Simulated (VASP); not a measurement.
# Core-hole spectrum of MnO2 (Pyrolusite), part 2 of 3

Wanted: the near-edge structure of MnO2 (Pyrolusite). The cell has space group P4_2/mnm. The start is a cell from a database of measured crystal structures.

VASP 6.6.1, plane waves and PAW; the level of theory is named at each step.

Still holding for the runs below: The magnetic state follows from one typed start and may not be the lowest. The k-mesh is coarse for a metal. Oxides and halides of Mn are often magnetic insulators, and a metal at this level, without U or exact exchange, may be an artefact.

So far: Starting point; Supercell without a hole.

**3. K edge, Wyckoff site O f, full hole, excited electron kept**

This step: supercell core-hole method, PBE, full hole, excited electron kept, spin-polarised from an antiferromagnetic start; plane waves and PAW (O, Mn_pv, O) (VASP 6.6.1).

One core electron of the first atom, a species of its own in POSCAR, is moved to the lowest empty state, so the cell stays neutral. NBANDS covers the range above the edge.

INCAR

```
SYSTEM = MnO2
PREC = Accurate
ENCUT = 400
EDIFF = 1E-06
NELM = 100
ISMEAR = 0
SIGMA = 0.05
LREAL = .FALSE.
ALGO = Normal
GGA = PE
NBANDS = 120
ISPIN = 2
MAGMOM = 0 4 4 -4 -4 0 0 0 0 0 0 0
LASPH = .TRUE.
LMAXMIX = 4
LWAVE = .FALSE.
LCHARG = .FALSE.
KPAR = 2
ICORELEVEL = 2
CLNT = 1
CLN = 1
CLL = 0
CLZ = 1
CH_LSPEC = .TRUE.
CH_NEDOS = 1500
CH_SIGMA = 0.5
```

POSCAR

```
MnO2
1.0
    4.3983000000      0.0000000000      2.8730000000
    0.0000000000      4.3983000000      2.8730000000
   -4.3983000000      0.0000000000      2.8730000000
O Mn O
1 4 7
Direct
    0.5551500000      0.1948500000      0.7500000000
    0.2500000000      0.5000000000      0.7500000000
    0.7500000000      0.5000000000      0.2500000000
    0.0000000000      0.0000000000      0.0000000000
    0.5000000000      0.0000000000      0.5000000000
    0.0551500000      0.1948500000      0.2500000000
    0.0000000000      0.6948500000      0.3051500000
    0.5000000000      0.6948500000      0.8051500000
    0.9448500000      0.8051500000      0.7500000000
    0.4448500000      0.8051500000      0.2500000000
    0.0000000000      0.3051500000      0.6948500000
    0.5000000000      0.3051500000      0.1948500000
```

KPOINTS

```
Automatic mesh
0
Gamma
3 3 3
0 0 0
```

Potentials, in the order of the species: O, Mn_pv and O (PBE family, release 64).

Run with:

```sh
> mpirun -np 8 vasp_std
```

The program printed:

```text
[banner, memory and clock lines left out]
running    8 mpi-ranks, on    1 nodes
 distrk:  each k-point on    4 cores,    2 groups
 distr:  one band on    1 cores,    4 groups

 POSCAR found type information on POSCAR O MnO
 POSCAR found :  3 types and      12 ions
|                                                                             |
|           W    W    AA    RRRRR   N    N  II  N    N   GGGG   !!!           |
|           W    W   A  A   R    R  NN   N  II  NN   N  G    G  !!!           |
|           W    W  A    A  R    R  N N  N  II  N N  N  G       !!!           |
|           W WW W  AAAAAA  RRRRR   N  N N  II  N  N N  G  GGG   !            |
|           WW  WW  A    A  R   R   N   NN  II  N   NN  G    G                |
|           W    W  A    A  R    R  N    N  II  N    N   GGGG   !!!           |
|                                                                             |
|     For optimal performance we recommend to set                             |
|       NCORE = 2 up to number-of-cores-per-socket                            |
|     NCORE specifies how many cores store one orbital (NPAR=cpu/NCORE).      |
|     This setting can greatly improve the performance of VASP for DFT.       |
|     The default, NCORE=1 might be grossly inefficient on modern             |
|     multi-core architectures or massively parallel machines. Do your        |
|     Unfortunately you need to use the default for GW and RPA                |
|     calculations (for HF NCORE is supported but not extensively tested      |
|     yet).                                                                   |
|                                                                             |

 LDA part: xc-table for (Slater+PW92), standard interpolation
 POSCAR, INCAR and KPOINTS ok, starting setup
 FFT: planning ... GRIDC
 FFT: planning ... GRID_SOFT
 FFT: planning ... GRID
 WAVECAR not read
 entering main loop
       N       E                     dE             d eps       ncg     rms          rms(c)
DAV:   1     0.932457343630E+03    0.93246E+03   -0.36784E+04  3880   0.862E+02
DAV:   2    -0.160925192129E+03   -0.10934E+04   -0.98600E+03  3840   0.297E+02
DAV:   3    -0.271707861687E+03   -0.11078E+03   -0.10610E+03  4296   0.107E+02
DAV:   4    -0.273705740097E+03   -0.19979E+01   -0.19908E+01  4264   0.144E+01
DAV:   5    -0.273717040597E+03   -0.11301E-01   -0.11296E-01  4688   0.106E+00    0.660E+01
DAV:   6    -0.247722218948E+03    0.25995E+02   -0.38471E+01  5056   0.578E+01    0.646E+01
DAV:   7    -0.239443190762E+03    0.82790E+01   -0.12453E+02  4368   0.598E+01    0.301E+01
DAV:   8    -0.235495590052E+03    0.39476E+01   -0.10149E+01  4616   0.161E+01    0.235E+01
DAV:   9    -0.233533222565E+03    0.19624E+01   -0.19581E+01  4312   0.122E+01    0.130E+01
DAV:  10    -0.232844257054E+03    0.68897E+00   -0.17480E+00  4504   0.677E+00    0.730E+00
DAV:  11    -0.232901764302E+03   -0.57507E-01   -0.70013E-01  4408   0.495E+00    0.507E+00
DAV:  12    -0.232887568731E+03    0.14196E-01   -0.31776E-01  4288   0.262E+00    0.266E+00
DAV:  13    -0.232891536285E+03   -0.39676E-02   -0.50278E-02  4408   0.135E+00    0.125E+00
DAV:  14    -0.232888347246E+03    0.31890E-02   -0.14592E-02  4248   0.788E-01    0.429E-01
DAV:  15    -0.232888487203E+03   -0.13996E-03   -0.14548E-03  4360   0.259E-01    0.159E-01
DAV:  16    -0.232888579961E+03   -0.92757E-04   -0.53531E-04  4240   0.103E-01    0.654E-02
DAV:  17    -0.232888584938E+03   -0.49778E-05   -0.66103E-05  4344   0.535E-02    0.348E-02
DAV:  18    -0.232888590968E+03   -0.60296E-05   -0.16885E-05  4176   0.223E-02    0.120E-02
DAV:  19    -0.232888591319E+03   -0.35103E-06   -0.16946E-06  3712   0.730E-03
   1 F= -.23288859E+03 E0= -.23288736E+03  d E =-.247078E-02  mag=     0.1069
 Starting Core_Hole_Spec
 Ending Core_Hole_Spec
```

It took 37 s on 8 MPI ranks of Intel Xeon Platinum 8488C (Sapphire Rapids), shared host; peak memory 1.4 GiB; 4.4 min of CPU time.

From OUTCAR (step 3):

```text
 Found      8 irreducible k-points:

   k-points           NKPTS =      8   k-points in BZ     NKDIM =      8   number of bands    NBANDS=    120

   NELECT =     101.0000    total number of electrons

 the core state eigenenergies are
   1-  1s   -566.1470
   2-  1s  -6418.4815  2s   -733.5932  2p   -619.8081  3s    -74.7242
   3-  1s  -6418.4634  2s   -733.6139  2p   -619.8265  3s    -74.6503
   4-  1s  -6418.4904  2s   -733.5962  2p   -619.8116  3s    -74.7343
   5-  1s  -6418.4904  2s   -733.5962  2p   -619.8116  3s    -74.7343
   6-  1s   -500.3794
   7-  1s   -500.4181
   8-  1s   -500.4181
   9-  1s   -500.5221
  10-  1s   -500.6944
  11-  1s   -500.4181
  12-  1s   -500.4181

 E-fermi :   5.9905

 spin component 1
 k-point     1 :       0.0000    0.0000    0.0000
  band No.  band energies     occupation
    ...
     48       4.6325      1.00000
     49       4.9327      1.00000
     50       4.9451      1.00000
     51       5.2867      1.00000
     52       5.9187      0.97878
     53       6.5547      0.00000
     54       6.5607      0.00000
     55       6.6063      0.00000
     56       6.9135      0.00000
     57       7.4476      0.00000
    ...

 k-point     2 :       0.3333    0.0000    0.0000
  band No.  band energies     occupation
    ...
     46       3.9605      1.00000
     47       4.3144      1.00000
     48       4.4225      1.00000
     49       4.6815      1.00000
     50       4.7250      1.00000
     51       6.2375      0.00000
     52       6.3447      0.00000
     53       6.4474      0.00000
     54       6.8217      0.00000
     55       6.9680      0.00000
    ...

 k-point     3 :       0.0000    0.0000    0.3333
  band No.  band energies     occupation
    ...
     47       4.3014      1.00000
     48       4.5387      1.00000
     49       4.8697      1.00000
     50       5.0760      1.00000
     51       5.5622      1.00000
     52       6.0883      0.00284
     53       6.4607      0.00000
     54       6.7026      0.00000
     55       6.9344      0.00000
     56       7.0141      0.00000
    ...

 k-point     4 :       0.0000    0.3333    0.0000
  band No.  band energies     occupation
    ...
     46       3.9873      1.00000
     47       3.9948      1.00000
     48       4.2606      1.00000
     49       4.5568      1.00000
     50       4.9507      1.00000
     51       6.0207      0.19592
     52       6.4771      0.00000
     53       6.5039      0.00000
     54       6.6582      0.00000
     55       6.8285      0.00000
    ...

  Total       -2.6189749     -2.6189749     -2.8349342     -2.7855789     -0.0000000      0.0000000
  in kB      -37.7490993    -37.7490993    -40.8618706    -40.1504785     -0.0000000      0.0000000
  external PRESSURE =     -38.7866898 kB  Pullay stress =       0.0000000 kB

 POSITION                                       TOTAL-FORCE (eV/Angst)
 -----------------------------------------------------------------------------------
     -0.85701      0.85701      4.30950        -0.599062      0.599062     -0.000000
     -2.19915      2.19915      4.30950        -2.164649      2.164649     -0.000000
      2.19915      2.19915      4.30950         0.319387     -0.319387     -0.000000
      0.00000      0.00000      0.00000         1.272244     -1.272244      2.306837
      0.00000      0.00000      2.87300         1.272244     -1.272244     -2.306837
     -0.85701      0.85701      1.43650        -0.214889      0.214889     -0.000000
     -1.34214      3.05616      2.87300         0.324973      0.219442      0.045075
     -1.34214      3.05616      5.74600         0.324973      0.219442     -0.045075
      0.85701      3.54129      7.18250         0.224837     -0.224837     -0.000000
      0.85701      3.54129      4.30950        -0.321174      0.321174     -0.000000
     -3.05616      1.34214      2.87300        -0.219442     -0.324973      0.045075
      1.34214      1.34214      2.87300        -0.219442     -0.324973     -0.045075
 -----------------------------------------------------------------------------------
    total drift:                               -0.000137      0.000137      0.000001

  FREE ENERGIE OF THE ION-ELECTRON SYSTEM (eV)
  ---------------------------------------------------
  free  energy   TOTEN  =      -232.8885913191 eV

  energy  without entropy=     -232.8861205370  energy(sigma->0) =     -232.88735593

[... 8 parts as in an earlier step ...]

[... 8 further parts left out ...]
```

Numbers from this step:

```
free energy (TOTEN)                               : -232.8886 eV
energy at zero smearing                           : -232.8874 eV
Fermi energy                                      : 5.990 eV
pressure                                          : -3.879 GPa
moment of the cell, from the last line of the log : 0.1069 μB
```

The imaginary dielectric function times 10^5 has structure finer than the step of the table below, so its rows give means over 2 eV, whole bins alone (the curve runs from 516 to 561 eV). Peaks (eV: height): xx 521.7: 29.1, 535.5: 49.1, 546.3: 24.3, 549.6: 16.8; zz 523.1: 37.9, 532.3: 40.4, 534.5: 52.3, 542.8: 15.1, 553.8: 20.0.

Smoothed further by a Gaussian, to a width of roughly 1 to 1.2 eV in all; heights scale with one over the cell volume; the energy axis is the program's own, and the fall at its high end is where NBANDS ends. The imaginary dielectric function times 10^5 by photon energy; means over each step:

```tsv
photon energy (eV)	xx	zz
518	0.00474	0.00352
520	6.19	6.34
522	25.4	33.6
524	15.3	18.9
526	0.173	0.114
528	0.906	1.01
530	8.82	9.00
532	22.8	33.1
534	27.9	44.5
536	44.5	29.5
538	18.1	7.97
540	6.13	4.54
542	6.48	11.1
544	7.44	10.1
546	19.3	8.12
548	9.45	8.25
550	12.7	8.24
552	7.50	10.1
554	7.55	16.3
556	0.811	2.81
558	5.6e-5	6.0e-4
```

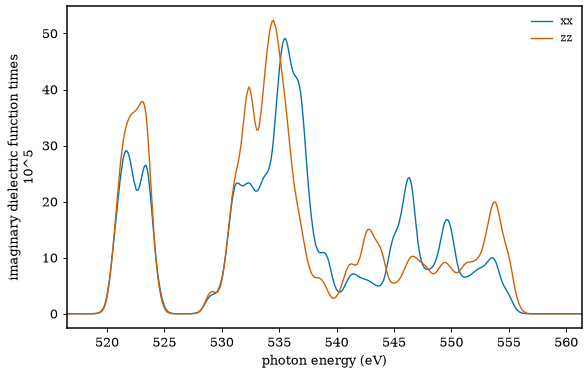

Imaginary dielectric function times 10^5, plotted against photon energy.

The smoothed xx curve reaches a tenth of its top at about 520 eV.

**4. K edge, Wyckoff site O f, no hole**

This step: supercell core-hole method, PBE, no hole, spin-polarised from an antiferromagnetic start; plane waves and PAW (O, Mn_pv, O) (VASP 6.6.1).

With CLZ = 0 the final states feel no hole, which shows what the hole does. NBANDS covers the range above the edge.

Changes to INCAR since step 3:

```diff
@@ -22,3 +22,3 @@
 CLL = 0
-CLZ = 1
+CLZ = 0
 CH_LSPEC = .TRUE.
```

POSCAR is that of step 3.

KPOINTS is that of step 3.

Run with:

```sh
> mpirun -np 8 vasp_std
```

The program printed:

```text
[banner, memory and clock lines left out]
running    8 mpi-ranks, on    1 nodes
 distrk:  each k-point on    4 cores,    2 groups
 distr:  one band on    1 cores,    4 groups

 POSCAR found type information on POSCAR O MnO
 POSCAR found :  3 types and      12 ions
 [... a notice as in an earlier step ...]

 LDA part: xc-table for (Slater+PW92), standard interpolation
 POSCAR, INCAR and KPOINTS ok, starting setup
 FFT: planning ... GRIDC
 FFT: planning ... GRID_SOFT
 FFT: planning ... GRID
 WAVECAR not read
 entering main loop
       N       E                     dE             d eps       ncg     rms          rms(c)
DAV:   1     0.105181987908E+04    0.10518E+04   -0.36382E+04  3880   0.857E+02
DAV:   2    -0.176417530170E+02   -0.10695E+04   -0.96050E+03  3840   0.291E+02
DAV:   3    -0.125565717607E+03   -0.10792E+03   -0.10332E+03  4296   0.105E+02
DAV:   4    -0.127502920820E+03   -0.19372E+01   -0.19308E+01  4264   0.140E+01
DAV:   5    -0.127513732460E+03   -0.10812E-01   -0.10806E-01  4784   0.103E+00    0.641E+01
DAV:   6    -0.116387488415E+03    0.11126E+02   -0.30260E+01  4800   0.585E+01    0.742E+01
DAV:   7    -0.101670859373E+03    0.14717E+02   -0.94674E+01  4416   0.615E+01    0.297E+01
DAV:   8    -0.966302925714E+02    0.50406E+01   -0.37686E+00  4560   0.131E+01    0.121E+01
DAV:   9    -0.959431654095E+02    0.68713E+00   -0.78502E-01  4800   0.638E+00    0.513E+00
DAV:  10    -0.959524714804E+02   -0.93061E-02   -0.37989E-01  4312   0.191E+00    0.253E+00
DAV:  11    -0.959567418685E+02   -0.42704E-02   -0.41201E-02  4384   0.113E+00    0.193E+00
DAV:  12    -0.959523096322E+02    0.44322E-02   -0.38018E-02  4264   0.129E+00    0.117E+00
DAV:  13    -0.959487315806E+02    0.35781E-02   -0.56738E-03  4208   0.540E-01    0.278E-01
DAV:  14    -0.959485404486E+02    0.19113E-03   -0.71169E-04  4376   0.216E-01    0.995E-02
DAV:  15    -0.959486263619E+02   -0.85913E-04   -0.20224E-04  4216   0.127E-01    0.103E-01
DAV:  16    -0.959486024179E+02    0.23944E-04   -0.90185E-05  4200   0.866E-02    0.316E-02
DAV:  17    -0.959486083203E+02   -0.59024E-05   -0.17735E-05  4376   0.188E-02    0.205E-02
DAV:  18    -0.959486086505E+02   -0.33027E-06   -0.22549E-06  4240   0.114E-02
   1 F= -.95948609E+02 E0= -.95945800E+02  d E =-.561722E-02  mag=     0.0000
 Starting Core_Hole_Spec
 Ending Core_Hole_Spec
```

The job ended after 34 s (8 MPI ranks; peak memory 1.4 GiB; 4 min of CPU time).

[end of part 2 of 3]

[Lines on the potential files, build, host, timing and source positions are cut from VASP's logs without a mark.]

[Logs are printed without paths, hosts, clocks, repeated set-up lines and the standing remarks that a program may print on its own settings, such as how far it seeks lower states.]

[Hosts, paths, dates, database ids (printed as entryN), source tags and the programs' standing remarks are cut or masked in the printed files.]
